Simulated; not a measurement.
# CoTe: the cost of one run

Computed with an electronic-structure code (DFT PBE+U (U_eff = 3.3 eV on Co 3d), scalar-relativistic, plane waves, PAW, unless a step's input says otherwise).

The COD entry's cell or inner coordinates are ideal or old and differ from later refinements, so a difference from it is no clean test against experiment.

**1. The system as given**

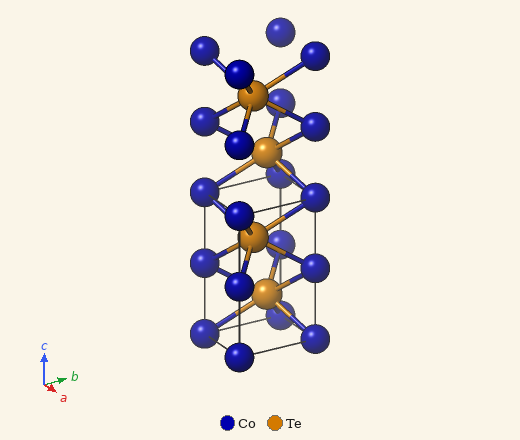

Start, viewed slightly off an axis; cobalt blue, tellurium orange. 1×1×2 cells are drawn. Atoms on the faces are drawn again on the opposite ones.

As a file:

```cif
data_structure
_symmetry_space_group_name_H-M 'P 1'
_symmetry_Int_Tables_number 1
_cell_length_a 4.1605
_cell_length_b 4.1605
_cell_length_c 5.3316
_cell_angle_alpha 90.000
_cell_angle_beta 90.000
_cell_angle_gamma 120.000
_cell_volume 79.93
loop_
_atom_site_label
_atom_site_type_symbol
_atom_site_fract_x
_atom_site_fract_y
_atom_site_fract_z
_atom_site_occupancy
Co1 Co 0.00000 0.00000 0.00000 1
Co2 Co 0.00000 0.00000 0.50000 1
Te1 Te 0.33333 0.66667 0.25000 1
Te2 Te 0.66667 0.33333 0.75000 1
```

An earlier run at PBE+U (U_eff = 3.3 eV on Co 3d) left this cell at 19.981 Å³/atom and 0.00 GPa (8×8×6 mesh).

**2. Coarse mesh, to find the state of the open shells**

The input, input.yaml:

```yaml
crystal:
  lattice:
    - [4.1605292676, 0.0, 0.0]
    - [-2.0802646338, 3.6031240389, 0.0]
    - [0.0, 0.0, 5.3315902141]
  atoms:
    - { symbol: Co, position: [0.0, 0.0, 0.0], spin: 3.0 }
    - { symbol: Co, position: [0.0, 0.0, 0.5], spin: -3.0 }
    - { symbol: Te, position: [0.3333333333, 0.6666666667, 0.25] }
    - { symbol: Te, position: [0.6666666667, 0.3333333333, 0.75] }
basis:
  ecutwfc: 420
  ecutrho_ratio: 4
kpoints:
  mp_grid: { grid: [4, 4, 3] }
hamiltonian:
  xc: pbe
  hubbard: { sites: [{ species: Co, l: d, u_eff: 3.3 }] }
scf:
  occupations: { method: gaussian, width: 0.05 }
output:
  forces: true
  stress: true
  eigenvalues: true
  populations: true
  hubbard: { sites: [{ species: Co, l: d }] }
magnetization:
  spin_polarized: true
```

The run is started by

```bash
> dft run input.yaml --threads 2 --pin off --max-ram 5120MiB --backend cpu --events-out ev --progress --plain --runs-dir out
```

**Question.** How long does this run take on 2 threads of Intel Xeon Platinum 8259CL at 2.50GHz (Skylake/Cascade Lake), shared host, and how much memory does it need?

About 51 s, with a peak of 0.7 GiB.
